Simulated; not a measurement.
# CH5BO2S: Born-Oppenheimer dynamics

Aim: follow CH5BO2S for 50 steps with a Langevin thermostat (1000 K) and see how far bonds stretch and how energy moves between motion and potential.

Program: an electronic-structure code, Gaussian basis. Level of theory: PBE/6-31G*. These are calculated values, not measurements.

### Step 1. The relaxed structure

The geometry comes from an earlier relaxation with PBE0-D4/def2-TZVP; it is a stationary point, not always the lowest conformer.

10 atoms, charge 0, spin multiplicity 1.

Atoms are counted from 1 here; the program's logs count them from 0.

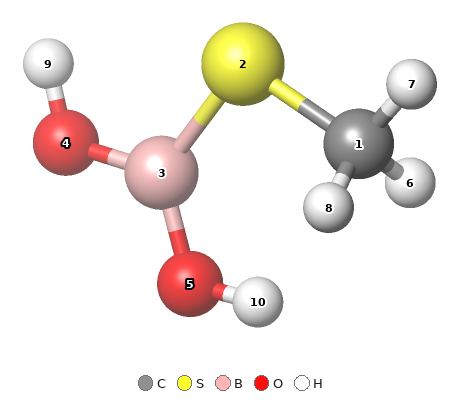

The geometry (carbon grey, sulfur yellow, boron pink, oxygen red, hydrogen white); atoms are numbered from 1 in the order of the file.

### Step 2. Dynamics

File in.yaml:

```yaml
crystal:
  periodic: [false, false, false]
  atoms:
    - {symbol: C, position_ang: [-1.018609, 0.296894, 1.210281]}
    - {symbol: S, position_ang: [0.349190, -0.819366, 0.824921]}
    - {symbol: B, position_ang: [0.827648, -0.304052, -0.865720]}
    - {symbol: O, position_ang: [1.851648, -0.942782, -1.491544]}
    - {symbol: O, position_ang: [0.220899, 0.694405, -1.559470]}
    - {symbol: H, position_ang: [-1.853280, 0.154388, 0.522321]}
    - {symbol: H, position_ang: [-1.360454, 0.049094, 2.214272]}
    - {symbol: H, position_ang: [-0.693485, 1.338317, 1.209471]}
    - {symbol: H, position_ang: [2.255072, -1.640083, -0.972243]}
    - {symbol: H, position_ang: [-0.495629, 1.121985, -1.089391]}
basis:
  gaussian: {orbitals: "6-31G*"}
hamiltonian: {xc: {name: PBE}}
md: {timestep: 0.5 fs, n_steps: 50, ensemble: nvt_langevin, temperature: 1000, initial_velocities: maxwell_boltzmann, friction: 0.01, seed: 643}
```

Run with:

```sh
$ dft run in.yaml --threads 4 --pin off --events-out ev --progress --plain --max-ram 10444MiB
```

The program printed:

```text
Functional definition: PBE
  name "PBE"
  cite "Perdew, Burke & Ernzerhof, Phys. Rev. Lett. 77, 3865 (1996) doi:10.1103/PhysRevLett.77.3865"
  parent pbe
  parameter kappa = 0.804
  parameter beta = 0.06672455060314922
  exchange = pbe_x(kappa = kappa, mu = beta*pi^2/3)
  correlation = pbe_c(beta = beta)
1016 factors; their error is unknown
mean field evaluation 1: about -16704.6679 eV, gradient 7.6e1 eV
mean field evaluation 2: about -16678.6572 eV, gradient 1.4e2 eV
mean field evaluation 4: about -16715.2124 eV, gradient 6.5e0 eV
mean field evaluation 8: about -16715.3071 eV, gradient 1.8e-1 eV
mean field evaluation 16: about -16715.2449 eV, gradient 1.6e-4 eV
mean field -16715.24490079 eV, -614.2739201041 hartree, gradient 6.8e-5 eV, S^2 0.000000; 0 other end points of the search recorded, 0 dependent functions left out
the calculation of the forces begins
reference -16715.24492545 eV, -614.2739210105 hartree; 24, 24 occupied and 65, 65 virtual orbitals, 1016 factors
md step     0: t =     0.00 fs  T =   900.0 K  F+E_penalty+E_count = -16715.24490079 eV  E_kin = 1.163340 eV  (28 SCF iters)
these checks for a lower state are left out or cut short: starts, cluster_reference, orbital_swaps, neighbouring_geometries, increment
1016 factors; their error is unknown
mean field -16715.15174035 eV, -614.2704965210 hartree, gradient 1.1e-5 eV, S^2 0.000000; 0 other end points of the search recorded, 0 dependent functions left out
the calculation of the forces begins
reference -16715.15176493 eV, -614.2704974243 hartree; 24, 24 occupied and 65, 65 virtual orbitals, 1016 factors
md step     1: t =     0.50 fs  T =   842.3 K  F+E_penalty+E_count = -16715.15174035 eV  E_kin = 1.088797 eV  (30 SCF iters)
these checks for a lower state are left out or cut short: starts, cluster_reference, orbital_swaps, neighbouring_geometries, increment
1016 factors; their error is unknown
mean field evaluation 32: about -16714.9891 eV, gradient 1.1e-5 eV
mean field -16714.98913427 eV, -614.2645208580 hartree, gradient 1.1e-5 eV, S^2 0.000000; 0 other end points of the search recorded, 0 dependent functions left out
the calculation of the forces begins
reference -16714.98915878 eV, -614.2645217585 hartree; 24, 24 occupied and 65, 65 virtual orbitals, 1016 factors
md step     2: t =     1.00 fs  T =   694.1 K  F+E_penalty+E_count = -16714.98913427 eV  E_kin = 0.897226 eV  (31 SCF iters)
[... from here on, the SCF cycles and remarks between the steps are left out ...]
md step     3: t =     1.50 fs  T =   569.9 K  F+E_penalty+E_count = -16714.83913590 eV  E_kin = 0.736710 eV  (31 SCF iters)
md step     4: t =     2.00 fs  T =   530.0 K  F+E_penalty+E_count = -16714.77632550 eV  E_kin = 0.685033 eV  (31 SCF iters)
md step     5: t =     2.50 fs  T =   508.0 K  F+E_penalty+E_count = -16714.80462515 eV  E_kin = 0.656694 eV  (31 SCF iters)
md step     6: t =     3.00 fs  T =   534.4 K  F+E_penalty+E_count = -16714.85951642 eV  E_kin = 0.690818 eV  (30 SCF iters)
md step     7: t =     3.50 fs  T =   523.7 K  F+E_penalty+E_count = -16714.88485248 eV  E_kin = 0.676912 eV  (31 SCF iters)
md step     8: t =     4.00 fs  T =   529.4 K  F+E_penalty+E_count = -16714.86536194 eV  E_kin = 0.684315 eV  (30 SCF iters)
md step     9: t =     4.50 fs  T =   458.2 K  F+E_penalty+E_count = -16714.81168671 eV  E_kin = 0.592288 eV  (30 SCF iters)
md step    10: t =     5.00 fs  T =   417.9 K  F+E_penalty+E_count = -16714.74296993 eV  E_kin = 0.540161 eV  (31 SCF iters)
md step    11: t =     5.50 fs  T =   349.7 K  F+E_penalty+E_count = -16714.67633574 eV  E_kin = 0.452018 eV  (31 SCF iters)
md step    12: t =     6.00 fs  T =   310.6 K  F+E_penalty+E_count = -16714.62759577 eV  E_kin = 0.401488 eV  (31 SCF iters)
md step    13: t =     6.50 fs  T =   303.0 K  F+E_penalty+E_count = -16714.61261742 eV  E_kin = 0.391617 eV  (31 SCF iters)
md step    14: t =     7.00 fs  T =   301.7 K  F+E_penalty+E_count = -16714.63850323 eV  E_kin = 0.389983 eV  (31 SCF iters)
md step    15: t =     7.50 fs  T =   345.7 K  F+E_penalty+E_count = -16714.69529985 eV  E_kin = 0.446839 eV  (31 SCF iters)
md step    16: t =     8.00 fs  T =   426.1 K  F+E_penalty+E_count = -16714.76721480 eV  E_kin = 0.550774 eV  (31 SCF iters)
md step    17: t =     8.50 fs  T =   516.6 K  F+E_penalty+E_count = -16714.83392736 eV  E_kin = 0.667709 eV  (32 SCF iters)
md step    18: t =     9.00 fs  T =   558.8 K  F+E_penalty+E_count = -16714.87398059 eV  E_kin = 0.722308 eV  (29 SCF iters)
md step    19: t =     9.50 fs  T =   604.5 K  F+E_penalty+E_count = -16714.88029468 eV  E_kin = 0.781360 eV  (32 SCF iters)
md step    20: t =    10.00 fs  T =   590.3 K  F+E_penalty+E_count = -16714.86354301 eV  E_kin = 0.762975 eV  (32 SCF iters)
md step    21: t =    10.50 fs  T =   553.1 K  F+E_penalty+E_count = -16714.85935565 eV  E_kin = 0.714937 eV  (31 SCF iters)
md step    22: t =    11.00 fs  T =   580.7 K  F+E_penalty+E_count = -16714.89800673 eV  E_kin = 0.750555 eV  (31 SCF iters)
md step    23: t =    11.50 fs  T =   630.2 K  F+E_penalty+E_count = -16714.96091355 eV  E_kin = 0.814556 eV  (31 SCF iters)
md step    24: t =    12.00 fs  T =   706.9 K  F+E_penalty+E_count = -16714.98881812 eV  E_kin = 0.913697 eV  (31 SCF iters)
md step    25: t =    12.50 fs  T =   699.9 K  F+E_penalty+E_count = -16714.93968707 eV  E_kin = 0.904658 eV  (31 SCF iters)
md step    26: t =    13.00 fs  T =   612.8 K  F+E_penalty+E_count = -16714.82142967 eV  E_kin = 0.792139 eV  (31 SCF iters)
md step    27: t =    13.50 fs  T =   524.2 K  F+E_penalty+E_count = -16714.67898962 eV  E_kin = 0.677570 eV  (30 SCF iters)
md step    28: t =    14.00 fs  T =   462.4 K  F+E_penalty+E_count = -16714.55912089 eV  E_kin = 0.597674 eV  (31 SCF iters)
md step    29: t =    14.50 fs  T =   424.3 K  F+E_penalty+E_count = -16714.49820654 eV  E_kin = 0.548387 eV  (31 SCF iters)
md step    30: t =    15.00 fs  T =   408.3 K  F+E_penalty+E_count = -16714.49605725 eV  E_kin = 0.527755 eV  (32 SCF iters)
md step    31: t =    15.50 fs  T =   445.2 K  F+E_penalty+E_count = -16714.53137312 eV  E_kin = 0.575442 eV  (32 SCF iters)
md step    32: t =    16.00 fs  T =   455.7 K  F+E_penalty+E_count = -16714.57568915 eV  E_kin = 0.589102 eV  (32 SCF iters)
md step    33: t =    16.50 fs  T =   468.6 K  F+E_penalty+E_count = -16714.60703386 eV  E_kin = 0.605715 eV  (31 SCF iters)
md step    34: t =    17.00 fs  T =   476.8 K  F+E_penalty+E_count = -16714.61379271 eV  E_kin = 0.616286 eV  (32 SCF iters)
md step    35: t =    17.50 fs  T =   499.2 K  F+E_penalty+E_count = -16714.59153899 eV  E_kin = 0.645274 eV  (32 SCF iters)
md step    36: t =    18.00 fs  T =   481.4 K  F+E_penalty+E_count = -16714.53830515 eV  E_kin = 0.622275 eV  (31 SCF iters)
md step    37: t =    18.50 fs  T =   430.4 K  F+E_penalty+E_count = -16714.46027125 eV  E_kin = 0.556363 eV  (29 SCF iters)
md step    38: t =    19.00 fs  T =   356.4 K  F+E_penalty+E_count = -16714.38211176 eV  E_kin = 0.460623 eV  (31 SCF iters)
md step    39: t =    19.50 fs  T =   334.9 K  F+E_penalty+E_count = -16714.35270425 eV  E_kin = 0.432901 eV  (31 SCF iters)
md step    40: t =    20.00 fs  T =   361.8 K  F+E_penalty+E_count = -16714.39819874 eV  E_kin = 0.467649 eV  (30 SCF iters)
md step    41: t =    20.50 fs  T =   492.4 K  F+E_penalty+E_count = -16714.51572016 eV  E_kin = 0.636489 eV  (31 SCF iters)
md step    42: t =    21.00 fs  T =   620.2 K  F+E_penalty+E_count = -16714.66362928 eV  E_kin = 0.801703 eV  (31 SCF iters)
md step    43: t =    21.50 fs  T =   719.8 K  F+E_penalty+E_count = -16714.78647120 eV  E_kin = 0.930457 eV  (31 SCF iters)
md step    44: t =    22.00 fs  T =   791.1 K  F+E_penalty+E_count = -16714.85723317 eV  E_kin = 1.022542 eV  (31 SCF iters)
md step    45: t =    22.50 fs  T =   821.6 K  F+E_penalty+E_count = -16714.86798428 eV  E_kin = 1.061995 eV  (31 SCF iters)
md step    46: t =    23.00 fs  T =   790.0 K  F+E_penalty+E_count = -16714.82196447 eV  E_kin = 1.021109 eV  (31 SCF iters)
md step    47: t =    23.50 fs  T =   711.7 K  F+E_penalty+E_count = -16714.72758311 eV  E_kin = 0.919889 eV  (31 SCF iters)
md step    48: t =    24.00 fs  T =   629.3 K  F+E_penalty+E_count = -16714.60844175 eV  E_kin = 0.813408 eV  (31 SCF iters)
md step    49: t =    24.50 fs  T =   545.9 K  F+E_penalty+E_count = -16714.49795519 eV  E_kin = 0.705658 eV  (32 SCF iters)
these checks for a lower state are left out or cut short: starts, cluster_reference, orbital_swaps, neighbouring_geometries, increment
1016 factors; their error is unknown
mean field -16714.43292280 eV, -614.2440804632 hartree, gradient 1.4e-5 eV, S^2 0.000000; 0 other end points of the search recorded, 0 dependent functions left out
the calculation of the forces begins
reference -16714.43294695 eV, -614.2440813508 hartree; 24, 24 occupied and 65, 65 virtual orbitals, 1016 factors
1016 factors; their error is unknown
mean field evaluation 416: about -16714.4949 eV, gradient 3.1e-1 eV
mean field -16714.43292280 eV, -614.2440804632 hartree, gradient 1.6e-5 eV, S^2 0.000000; 1 other end points of the search recorded, 0 dependent functions left out
the calculation of the forces begins
reference -16714.43294695 eV, -614.2440813508 hartree; 24, 24 occupied and 65, 65 virtual orbitals, 1016 factors
md step    50: t =    25.00 fs  T =   497.9 K  F+E_penalty+E_count = -16714.43292280 eV  E_kin = 0.643571 eV  (29 SCF iters)
Total energy: -16714.43294695 eV, -614.2440813508 hartree
Atom 0 at    -1.134520     0.245880     1.225630 Å, force     2.760303    -2.565259     4.130163 eV/Å
Atom 1 at     0.443414    -0.750717     0.871250 Å, force    -0.647143     0.828125    -0.534459 eV/Å
Atom 2 at     0.856652    -0.250306    -0.949885 Å, force    -0.509380    -0.389250     1.814401 eV/Å
Atom 3 at     1.859425    -0.993515    -1.518261 Å, force    -0.358284     0.724492    -0.706109 eV/Å
Atom 4 at     0.160620     0.786077    -1.489962 Å, force    -1.681680     0.586452     1.062584 eV/Å
Atom 5 at    -1.960869    -0.240648     0.862123 Å, force    -2.410572    -1.093330    -1.380938 eV/Å
Atom 6 at    -1.226825     0.190413     2.392272 Å, force     0.114009    -0.339407    -1.606225 eV/Å
Atom 7 at    -1.099511     1.266337     1.156001 Å, force     0.338966     3.180888    -1.162349 eV/Å
Atom 8 at     1.770569    -1.867957    -1.118086 Å, force     0.389012    -0.563663     0.202803 eV/Å
Atom 9 at    -0.599575     1.018116    -0.802210 Å, force     2.004769    -0.369048    -1.819873 eV/Å
Dipole moment:    -0.490974     0.015685     0.251621 e Å
```

It took 32 s on 4 threads of Intel Xeon Platinum 8488C, shared host; peak memory 0.42 GiB.

### Step 3. The trajectory

One row in 4; energies are counted from the first frame:

| time (fs) | T (K) | potential (meV) | C1–H8 (Å) |
| --- | --- | --- | --- |
| 0.0 | 900 | 0.0 | 1.091 |
| 2.0 | 530 | 468.6 | 1.025 |
| 4.0 | 529 | 379.5 | 1.064 |
| 6.0 | 311 | 617.3 | 1.162 |
| 8.0 | 426 | 477.7 | 1.210 |
| 10.0 | 590 | 381.4 | 1.172 |
| 12.0 | 707 | 256.1 | 1.075 |
| 14.0 | 462 | 685.8 | 1.006 |
| 16.0 | 456 | 669.2 | 1.077 |
| 18.0 | 481 | 706.6 | 1.180 |
| 20.0 | 362 | 846.7 | 1.208 |
| 22.0 | 791 | 387.7 | 1.131 |
| 24.0 | 629 | 636.5 | 1.034 |

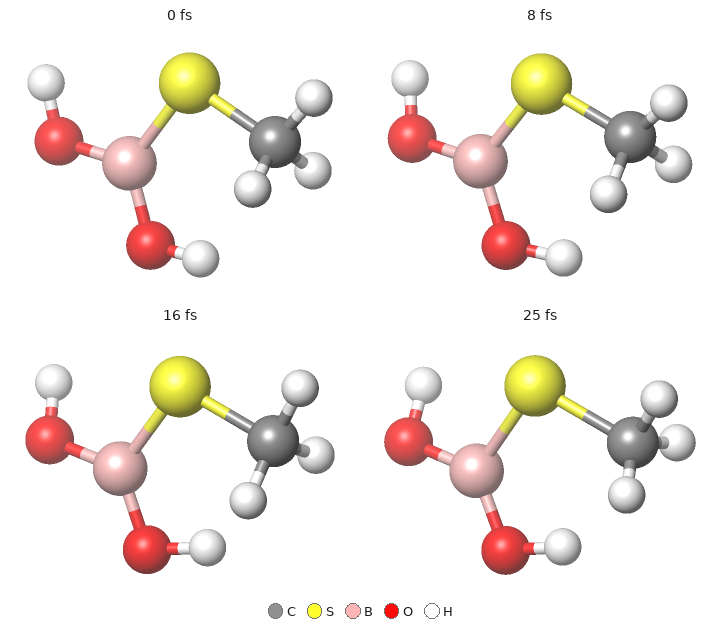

Four frames; sticks are those of the first frame.

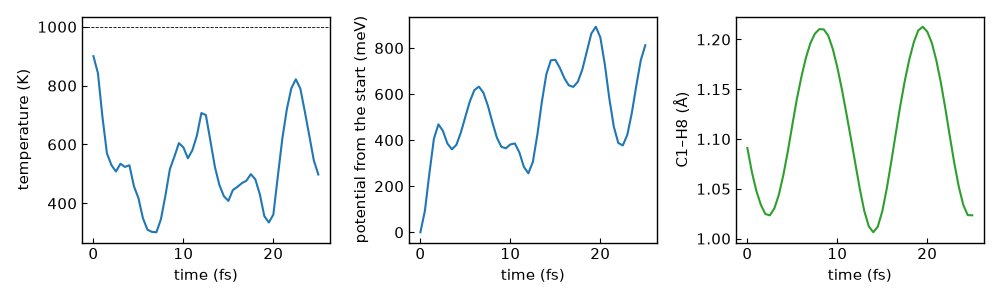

Temperature (the set value dashed), potential energy and the bond that swings most.

Positions (Å) and forces (eV/Å) at 25.0 fs:

```xyz
10

C    -1.135    0.246    1.226    2.760   -2.565    4.130
S     0.443   -0.751    0.871   -0.647    0.828   -0.534
B     0.857   -0.250   -0.950   -0.509   -0.389    1.814
O     1.859   -0.994   -1.518   -0.358    0.724   -0.706
O     0.161    0.786   -1.490   -1.682    0.586    1.063
H    -1.961   -0.241    0.862   -2.411   -1.093   -1.381
H    -1.227    0.190    2.392    0.114   -0.339   -1.606
H    -1.100    1.266    1.156    0.339    3.181   -1.162
H     1.771   -1.868   -1.118    0.389   -0.564    0.203
H    -0.600    1.018   -0.802    2.005   -0.369   -1.820
```

### Step 4. Results

```
                         quantity                          value
                           length             50 steps of 0.5 fs
temperature, first and last frame                     900, 498 K
         temperature, second half  mean 541 K, from 335 to 822 K
           swing of the potential                        892 meV
                   range of C1–H8               1.006 to 1.213 Å
```

In words: From 900 K at the start the temperature swings between 302 and 900 K: with 10 atoms there is no steady value. C1–H8 swings most, by 0.21 Å; no bond breaks. A run of 25 fs gives no averages.
